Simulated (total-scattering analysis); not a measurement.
# S(Q) of aqueous LiBr, 5.9 mol/kg

964 atoms of aqueous LiBr, 5.9 mol/kg at 300 K were simulated by classical molecular dynamics, Joung-Cheatham ions (J. Phys. Chem. B 112, 9020 (2008)); SPC/E water (Berendsen, Grigera and Straatsma, J. Phys. Chem. 91, 6269 (1987)). The density is 1.27 g/cm³. All curves are averages over 12.5 ps.

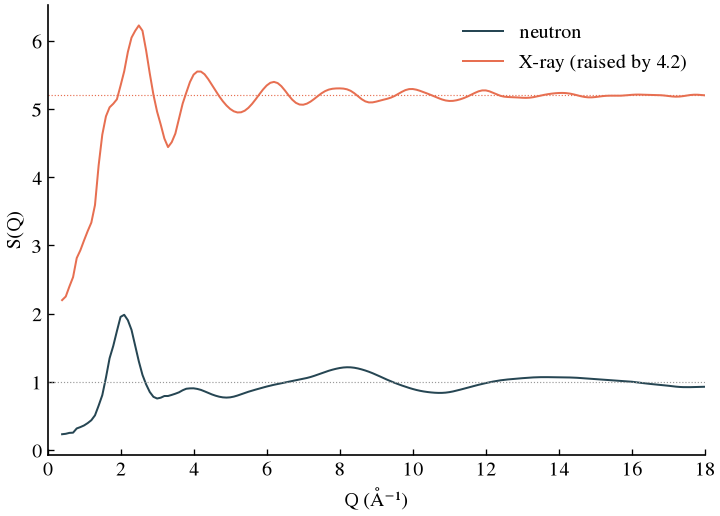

The X-ray curve is highest at Q = 2.53 Å⁻¹ (S ≈ 2.0), the neutron curve at 2.07 Å⁻¹ (S ≈ 2.0). The two differ because they weigh the pairs of atoms differently: Br–O counts for 30 % with X-rays (at Q = 0, by the numbers of electrons) and 2 % with neutrons, H–H for 2 % and 46 %. For neutrons all hydrogen is taken as deuterium. A peak at 2.53 Å⁻¹, the first clear one of the X-ray curve, means a repeat length of 2π/2.53 = 2.48 Å. S(Q) may fall below zero in this (Faber–Ziman) form, because a smooth part from the difference between the atoms, ⟨f²⟩ − ⟨f⟩², is taken off first.

| pair (the largest shares) | share for X-rays at Q = 0 (%) | share for neutrons (%) |
| --- | --- | --- |
| H–H | 2.0 | 46.0 |
| O–H | 16.2 | 40.1 |
| O–O | 32.4 | 8.7 |
| Br–O | 30.2 | 2.2 |
| Br–H | 7.6 | 5.0 |
| Br–Br | 7.1 | 0.1 |

The run (LAMMPS, dynamics of 21800 steps in all, Li8H150Br8O75, 964 atoms) took 67 s on 1 thread of Arm Neoverse V2, shared host.
